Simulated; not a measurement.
# SiNH (singlet): correlated methods under varied settings at distance Si1–H3 = 2.424 Å

What do other methods and options give for SiNH (singlet) at this geometry, and how long do they take?

Program: an electronic-structure code, Gaussian basis. Level of theory: the settings change from run to run. These are calculated values, not measurements.

19 further runs of the same task are left out: 2 for a known fault of the program, 10 that didn't finish, 7 set aside as unsound or not needed.

**1. What is computed**

The geometry derives from a PBE0/def2-TZVP stationary point (not a proven minimum). One bond is set to the value named and the two fragments are kept rigid.

3 atoms, charge 0, spin multiplicity 1.

Atoms are counted from 1 here; the program's logs count them from 0.

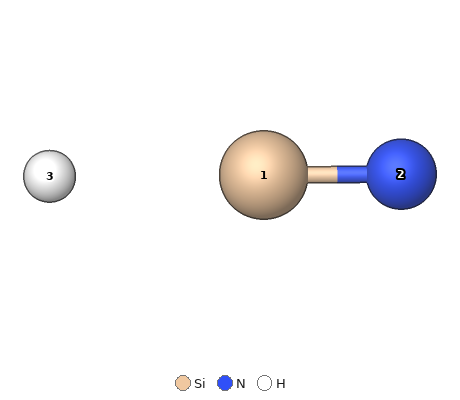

The structure; silicon light orange, nitrogen blue, hydrogen white; atoms are numbered from 1 in the order of the file.

**2. BCCD on RHF/6-31G**

File in.yaml:

```yaml
crystal:
  periodic: [false, false, false]
  atoms:
    - {symbol: Si, position_ang: [0.000000, 0.000000, -0.289022]}
    - {symbol: N, position_ang: [0.000000, 0.000000, -1.845957]}
    - {symbol: H, position_ang: [0.000000, 0.000000, 2.134978]}
basis:
  gaussian: {orbitals: 6-31G}
magnetization: {spin_polarized: false}
correlation: {method: bccd, electrons: valence}
scf: {omitted_lower_state_checks: [cluster_reference]}
```

Launch:

```sh
> dft run in.yaml --threads 1 --pin off --events-out ev --progress --plain --max-ram 2393MiB
```

The program printed:

```text
Functional definition: HF
  name "HF"
  cite "Fock, Z. Phys. 61, 126 (1930) doi:10.1007/BF01340294"
  parent pbe
  exchange = exact_x
  correlation = 0
these checks for a lower state are left out or cut short: cluster_reference
305 factors; integrals over basis functions are off by at most 1.1e-4 eV
mean field evaluation 1: about -9342.0756 eV, gradient 5.2e1 eV
mean field evaluation 2: about -9342.0785 eV, gradient 5.2e1 eV
mean field evaluation 4: about -9349.7917 eV, gradient 6.4e0 eV
mean field evaluation 8: about -9350.0479 eV, gradient 2.1e-1 eV
mean field evaluation 16: about -9336.2548 eV, gradient 5.0e1 eV
mean field evaluation 32: about -9344.4453 eV, gradient 1.1e-6 eV
mean field evaluation 64: about -9341.3854 eV, gradient 2.8e0 eV
mean field evaluation 96: about -9344.4166 eV, gradient 1.6e0 eV
mean field -9350.04919353 eV, -343.6079701711 hartree, gradient 2.5e-6 eV, S^2 0.000000; 9 other end points of the search recorded, 0 dependent functions left out; unrestricted orbitals would lower it
6 core orbitals not correlated: weight in the atoms' cores, before any rotation towards them, 1.000 or more for the frozen orbitals, at most 0.000 for the correlated occupied ones
reference -9350.04919353 eV, -343.6079701711 hartree; 5, 5 occupied and 13, 13 virtual orbitals, 305 factors
second order -7.28338947 eV of doubles, -0.00000000 eV of singles
cycle   1  -5.49505504 eV  change     1.7e0 eV  update   2.6e-1
cycle   2  -6.44340696 eV  change   -9.5e-1 eV  update   2.3e-1
cycle   3  -6.81726872 eV  change   -3.7e-1 eV  update   7.2e-2
cycle   4  -6.92204540 eV  change   -1.0e-1 eV  update   3.6e-2
cycle   5  -6.95555965 eV  change   -3.4e-2 eV  update   1.4e-2
cycle   6  -6.97864814 eV  change   -2.3e-2 eV  update   8.5e-3
cycle   7  -6.97447860 eV  change    4.2e-3 eV  update   6.7e-3
cycle   8  -6.96325409 eV  change    1.1e-2 eV  update   3.5e-3
cycle   9  -6.96656445 eV  change   -3.3e-3 eV  update   1.5e-3
cycle  10  -6.96545253 eV  change    1.1e-3 eV  update   5.3e-4
cycle  11  -6.96533492 eV  change    1.2e-4 eV  update   1.2e-4
cycle  12  -6.96541751 eV  change   -8.3e-5 eV  update   4.2e-5
cycle  13  -6.96547239 eV  change   -5.5e-5 eV  update   1.6e-5
cycle  14  -6.96542969 eV  change    4.3e-5 eV  update   6.3e-6
cycle  15  -6.96543450 eV  change   -4.8e-6 eV  update   2.7e-6
WARN: the results are in doubt because among natural orbitals full CI differs from the method by -0.428 eV
Total energy: -9357.01462802 eV, -343.8639451675 hartree
In doubt: among natural orbitals full CI differs from the method by -0.428 eV
Checks for a lower state left out: cluster_reference
```

It took 0.45 s on 1 thread of Arm Neoverse V1, shared host.

From the report: correlation -6.9654 eV; largest double amplitude 0.35. The program marks this result as in doubt; its last lines say why.

**3. BCCD/6-31G**

Changes to in.yaml since step 2:

```diff
@@ -9,3 +9,4 @@
 magnetization: {spin_polarized: false}
+hamiltonian: {xc: {name: PBE0}}
 correlation: {method: bccd, electrons: valence}
-scf: {omitted_lower_state_checks: [cluster_reference]}
+output: {forces: true}
```

Same command.

The program printed:

```text
Functional definition: PBE0
  name "PBE0"
  cite "Adamo & Barone, J. Chem. Phys. 110, 6158 (1999) doi:10.1063/1.478522"
  cite "Perdew, Burke & Ernzerhof, Phys. Rev. Lett. 77, 3865 (1996) doi:10.1103/PhysRevLett.77.3865"
  parent pbe
  parameter a = 0.25
  parameter kappa = 0.804
  parameter beta = 0.06672455060314922
  exchange = (1 - a)*pbe_x(kappa = kappa, mu = beta*pi^2/3) + a*exact_x
  correlation = pbe_c(beta = beta)
305 factors; integrals over basis functions are off by at most 1.1e-4 eV
mean field evaluation 1: about -9352.7503 eV, gradient 7.9e1 eV
mean field evaluation 2: about -9352.7478 eV, gradient 7.9e1 eV
mean field evaluation 4: about -9358.7762 eV, gradient 6.1e1 eV
mean field evaluation 8: about -9370.6630 eV, gradient 5.5e0 eV
mean field evaluation 16: about -9370.7538 eV, gradient 1.8e-4 eV
mean field evaluation 32: about -9353.6284 eV, gradient 3.5e1 eV
mean field -9370.75376929 eV, -344.3688492963 hartree, gradient 9.8e-7 eV, S^2 0.000000; 1 other end points of the search recorded, 0 dependent functions left out; unrestricted orbitals would lower it
mean field evaluation 64: about -9352.3716 eV, gradient 3.4e-1 eV
unrestricted determinant -9352.45391176 eV, -343.6963419361 hartree, S^2 1.5475
6 core orbitals not correlated: weight in the atoms' cores, before any rotation towards them, 1.000 or more for the frozen orbitals, at most 0.000 for the correlated occupied ones
reference -9349.66717594 eV, -343.5939312838 hartree; 5, 5 occupied and 13, 13 virtual orbitals, 305 factors
second order -8.23645103 eV of doubles, -0.30946246 eV of singles
cycle   1  -6.14318722 eV  change     1.2e0 eV  update   2.1e-1
cycle   2  -6.99582571 eV  change   -8.5e-1 eV  update   1.4e-1
cycle   3  -6.83987558 eV  change    1.6e-1 eV  update   1.2e-1
cycle   4  -7.17896940 eV  change   -3.4e-1 eV  update   1.0e-1
cycle   5  -7.05818464 eV  change    1.2e-1 eV  update   9.1e-2
cycle   6  -7.27042638 eV  change   -2.1e-1 eV  update   8.1e-2
cycle   7  -7.15196377 eV  change    1.2e-1 eV  update   7.4e-2
cycle   8  -7.30959087 eV  change   -1.6e-1 eV  update   6.6e-2
cycle   9  -7.19983286 eV  change    1.1e-1 eV  update   6.2e-2
cycle  10  -7.32551563 eV  change   -1.3e-1 eV  update   5.6e-2
cycle  11  -7.22772517 eV  change    9.8e-2 eV  update   5.2e-2
cycle  12  -7.33129904 eV  change   -1.0e-1 eV  update   4.7e-2
cycle  13  -7.30676607 eV  change    2.5e-2 eV  update   4.4e-2
cycle  14  -7.30501128 eV  change    1.8e-3 eV  update   2.0e-3
cycle  15  -7.30862381 eV  change   -3.6e-3 eV  update   1.3e-3
cycle  16  -7.30959313 eV  change   -9.7e-4 eV  update   6.9e-4
cycle  17  -7.31035635 eV  change   -7.6e-4 eV  update   3.0e-4
cycle  18  -7.30973062 eV  change    6.3e-4 eV  update   2.5e-4
cycle  19  -7.30934140 eV  change    3.9e-4 eV  update   1.2e-4
cycle  20  -7.30918981 eV  change    1.5e-4 eV  update   5.4e-5
cycle  21  -7.30913227 eV  change    5.8e-5 eV  update   1.1e-5
cycle  22  -7.30912831 eV  change    4.0e-6 eV  update   1.4e-6
WARN: the results are in doubt because among natural orbitals full CI differs from the method by -0.420 eV
the calculation of the forces begins
Total energy: -9356.97630425 eV, -343.8625367948 hartree
Atom 0 at     0.000000     0.000000    -0.289022 Å, force     0.000000     0.000000     6.246311 eV/Å
Atom 1 at     0.000000     0.000000    -1.845957 Å, force    -0.000000    -0.000000    -4.472228 eV/Å
Atom 2 at     0.000000     0.000000     2.134978 Å, force     0.000000    -0.000000    -1.774083 eV/Å
Dipole moment:    -0.000000    -0.000000     0.605138 e Å
In doubt: among natural orbitals full CI differs from the method by -0.420 eV
```

Run time: 1.4 s. Hardware: 1 thread of Arm Neoverse V1, shared host.

From the report: correlation -7.3091 eV; largest double amplitude 0.35. Mind the lines of doubt at the end of the log.

**4. CCSD(T) on RHF/cc-pVDZ**

Changes to in.yaml since step 3:

```diff
@@ -7,6 +7,4 @@
 basis:
-  gaussian: {orbitals: 6-31G}
+  gaussian: {orbitals: cc-pVDZ}
 magnetization: {spin_polarized: false}
-hamiltonian: {xc: {name: PBE0}}
-correlation: {method: bccd, electrons: valence}
-output: {forces: true}
+correlation: {method: ccsd_t, electrons: outside_noble_gas}
```

Launched as before.

The program printed:

```text
Functional definition: HF
  name "HF"
  cite "Fock, Z. Phys. 61, 126 (1930) doi:10.1007/BF01340294"
  parent pbe
  exchange = exact_x
  correlation = 0
363 factors; integrals over basis functions are off by at most 1.3e-3 eV
mean field evaluation 1: about -9344.6105 eV, gradient 5.0e1 eV
mean field evaluation 2: about -9344.6148 eV, gradient 5.0e1 eV
mean field evaluation 4: about -9351.8677 eV, gradient 6.0e0 eV
mean field evaluation 8: about -9352.1157 eV, gradient 3.3e-1 eV
mean field evaluation 16: about -9351.8618 eV, gradient 6.0e0 eV
mean field evaluation 32: about -9347.1234 eV, gradient 5.1e0 eV
mean field evaluation 64: about -9340.5540 eV, gradient 2.2e1 eV
mean field evaluation 96: about -9352.0787 eV, gradient 2.2e0 eV
mean field evaluation 128: about -9345.2921 eV, gradient 4.6e0 eV
mean field evaluation 160: about -9345.1759 eV, gradient 1.5e0 eV
mean field -9352.11851133 eV, -343.6840161978 hartree, gradient 1.8e-6 eV, S^2 0.000000; 9 other end points of the search recorded, 0 dependent functions left out; unrestricted orbitals would lower it
mean field evaluation 192: about -9352.0664 eV, gradient 6.0e0 eV
determinant -9352.11851133 eV, -343.6840161978 hartree, with singles and doubles -9361.03720291 eV, -344.0117720680 hartree
determinant -9347.31099299 eV, -343.5073431574 hartree, with singles and doubles -9353.70129874 eV, -343.7421825622 hartree
determinant -9342.86460023 eV, -343.3439412375 hartree, with singles and doubles -9349.66893661 eV, -343.5939959873 hartree
mean field evaluation 224: about -9354.2927 eV, gradient 2.4e0 eV
mean field evaluation 256: about -9354.0820 eV, gradient 2.5e0 eV
mean field evaluation 288: about -9354.3448 eV, gradient 7.3e-1 eV
mean field evaluation 320: about -9354.3789 eV, gradient 3.2e-1 eV
mean field evaluation 352: about -9351.9460 eV, gradient 1.0e1 eV
mean field evaluation 384: about -9354.1818 eV, gradient 4.7e-3 eV
mean field evaluation 416: about -9353.8503 eV, gradient 1.3e0 eV
mean field evaluation 448: about -9350.5363 eV, gradient 1.7e0 eV
mean field evaluation 480: about -9354.1552 eV, gradient 5.8e-1 eV
unrestricted determinant -9354.40075146 eV, -343.7678869756 hartree, S^2 1.4592
6 core orbitals not correlated: weight in the atoms' cores, before any rotation towards them, 1.000 or more for the frozen orbitals, at most 0.000 for the correlated occupied ones
reference -9352.11851133 eV, -343.6840161978 hartree; 5, 5 occupied and 26, 26 virtual orbitals, 363 factors
second order -8.94729998 eV of doubles, -0.00000000 eV of singles
cycle   1  -7.68493733 eV  change     1.3e0 eV  update   2.6e-1
cycle   2  -8.51549021 eV  change   -8.3e-1 eV  update   1.9e-1
cycle   3  -8.85669862 eV  change   -3.4e-1 eV  update   5.8e-2
cycle   4  -8.90340109 eV  change   -4.7e-2 eV  update   2.5e-2
cycle   5  -8.91869144 eV  change   -1.5e-2 eV  update   1.0e-2
cycle   6  -8.94021267 eV  change   -2.2e-2 eV  update   5.9e-3
cycle   7  -8.93386480 eV  change    6.3e-3 eV  update   4.0e-3
cycle   8  -8.93494784 eV  change   -1.1e-3 eV  update   1.4e-3
cycle   9  -8.93679522 eV  change   -1.8e-3 eV  update   5.8e-4
cycle  10  -8.93575810 eV  change    1.0e-3 eV  update   2.7e-4
cycle  11  -8.93583128 eV  change   -7.3e-5 eV  update   6.8e-5
cycle  12  -8.93587561 eV  change   -4.4e-5 eV  update   2.2e-5
cycle  13  -8.93589225 eV  change   -1.7e-5 eV  update   8.1e-6
cycle  14  -8.93587925 eV  change    1.3e-5 eV  update   3.5e-6
cycle  15  -8.93588649 eV  change   -7.2e-6 eV  update   1.7e-6
perturbative correction -0.85089062 eV, -0.0312696535 hartree
WARN: these amplitudes may be one of several solutions (largest doubles amplitude 0.31, level shift 0.02 eV)
Total energy: -9361.90528844 eV, -344.0436736229 hartree
```

Wall time 2.3 s (1 thread of Arm Neoverse V1, shared host).

From the report: correlation -9.7868 eV; T1 0.047; largest double amplitude 0.31. The report flags that the cluster equations may have other roots.

**5. MP2 on RHF/6-31G**

Changes to in.yaml since step 4:

```diff
@@ -7,4 +7,6 @@
 basis:
-  gaussian: {orbitals: cc-pVDZ}
+  gaussian: {orbitals: 6-31G, fitting: {mean_field: def2-universal-jkfit}}
 magnetization: {spin_polarized: false}
-correlation: {method: ccsd_t, electrons: outside_noble_gas}
+correlation: {method: mp2, electrons: outside_noble_gas}
+scf: {lower_state_search: off}
+output: {forces: true}
```

The command is unchanged.

The program printed:

```text
Functional definition: HF
  name "HF"
  cite "Fock, Z. Phys. 61, 126 (1930) doi:10.1007/BF01340294"
  parent pbe
  exchange = exact_x
  correlation = 0
these checks for a lower state are left out or cut short: starts, cluster_reference, orbital_swaps, neighbouring_geometries, increment
223 factors; integrals over basis functions are off by at most 1.4e-1 eV
mean field evaluation 1: about -9342.0761 eV, gradient 5.2e1 eV
mean field evaluation 2: about -9309.7766 eV, gradient 1.1e2 eV
mean field evaluation 4: about -9350.0147 eV, gradient 1.4e0 eV
mean field evaluation 8: about -9350.0490 eV, gradient 3.0e-3 eV
mean field -9350.04898712 eV, -343.6079625859 hartree, gradient 8.4e-7 eV, S^2 0.000000; 0 other end points of the search recorded, 0 dependent functions left out; unrestricted orbitals would lower it
6 core orbitals not correlated: weight in the atoms' cores, before any rotation towards them, 1.000 or more for the frozen orbitals, at most 0.000 for the correlated occupied ones
reference -9350.04898712 eV, -343.6079625859 hartree; 5, 5 occupied and 13, 13 virtual orbitals, 223 factors
second order -7.28288575 eV of doubles, -0.00000000 eV of singles
the calculation of the forces begins
Total energy: -9357.33187287 eV, -343.8756037007 hartree
Atom 0 at     0.000000     0.000000    -0.289022 Å, force    -0.000000     0.000000     8.905293 eV/Å
Atom 1 at     0.000000     0.000000    -1.845957 Å, force     0.000000    -0.000000    -6.763592 eV/Å
Atom 2 at     0.000000     0.000000     2.134978 Å, force    -0.000000     0.000000    -2.141701 eV/Å
Dipole moment:     0.000000     0.000000     0.303699 e Å
Checks for a lower state left out: starts, cluster_reference, orbital_swaps, neighbouring_geometries, increment
```

It took 0.12 s on 1 thread of Arm Neoverse V1, shared host.

**6. NEVPT4(SD)(6,5)/6-31G**

File in.yaml:

```yaml
crystal:
  periodic: [false, false, false]
  atoms:
    - {symbol: Si, position_ang: [0.000000, 0.000000, -0.289022]}
    - {symbol: N, position_ang: [0.000000, 0.000000, -1.845957]}
    - {symbol: H, position_ang: [0.000000, 0.000000, 2.134978]}
basis:
  gaussian: {orbitals: 6-31G}
correlation: {method: fic_nevpt4_sd, electrons: outside_noble_gas, active_space: {window: {electrons: 6, orbitals: 5}}}
```

The command is unchanged.

The program printed:

```text
Functional definition: HF
  name "HF"
  cite "Fock, Z. Phys. 61, 126 (1930) doi:10.1007/BF01340294"
  parent pbe
  exchange = exact_x
  correlation = 0
305 factors; integrals over basis functions are off by at most 1.1e-4 eV
mean field evaluation 1: about -9342.0756 eV, gradient 5.2e1 eV
mean field evaluation 2: about -9342.0785 eV, gradient 5.2e1 eV
mean field evaluation 4: about -9349.7917 eV, gradient 6.4e0 eV
mean field evaluation 8: about -9350.0479 eV, gradient 2.1e-1 eV
mean field evaluation 16: about -9336.2548 eV, gradient 5.0e1 eV
mean field evaluation 32: about -9344.4453 eV, gradient 1.1e-6 eV
mean field evaluation 64: about -9341.3854 eV, gradient 2.8e0 eV
mean field evaluation 96: about -9344.4166 eV, gradient 1.6e0 eV
mean field -9350.04919353 eV, -343.6079701711 hartree, gradient 2.5e-6 eV, S^2 0.000000; 9 other end points of the search recorded, 0 dependent functions left out; unrestricted orbitals would lower it
reference -9350.04919353 eV, -343.6079701711 hartree; 11, 11 occupied and 13, 13 virtual orbitals, 305 factors
state -9353.50724450 eV, -343.7350512004 hartree
state -9353.50724450 eV, -343.7350512004 hartree; corrected -9357.52211498 eV, -343.8825949690 hartree
Total energy: -9357.52211498 eV, -343.8825949690 hartree
```

Run time: 1.1 s. Hardware: 1 thread of Arm Neoverse V1, shared host.

From the report: 52 determinants; active occupations 1.97, 1.89, 1.61, 0.42, 0.12.

**7. All runs side by side**

Where basis and cores are those of an earlier FCI/6-31G run (-9357.8088 eV), and the state is the same kind, the miss against it is given. † marks a result that the program doubts.

```tsv
level	correlated	functions	energy (eV)	from FCI (meV)	time
BCCD on RHF/6-31G †	valence	24	-9357.0146	794.2	0.45 s
BCCD/6-31G (on PBE0 orbitals) †	valence	24	-9356.9763	832.5	1.4 s
CCSD(T) on RHF/cc-pVDZ †	outside noble gas	37	-9361.9053		2.3 s
MP2 on RHF/6-31G	outside noble gas	24	-9357.3319	477.0	0.12 s
NEVPT4(SD)(6,5)/6-31G	outside noble gas	24	-9357.5221	286.7	1.1 s
```

**8. What came out**

| quantity | value |
| --- | --- |
| runs | 5 |
| quickest | MP2 on RHF/6-31G, 0.12 s |
| slowest | CCSD(T) on RHF/cc-pVDZ †, 2.3 s |

What this shows: Total energies in different bases, with other cores or another treatment of relativity can't be set against each other. CCSD(T) on RHF/cc-pVDZ † took 19 times as long as MP2 on RHF/6-31G; the jobs differ in more than the method. Among the correlated runs with a miss given, it spans +287 to +833 meV. Cores frozen from Kohn-Sham orbitals shift the total energy.
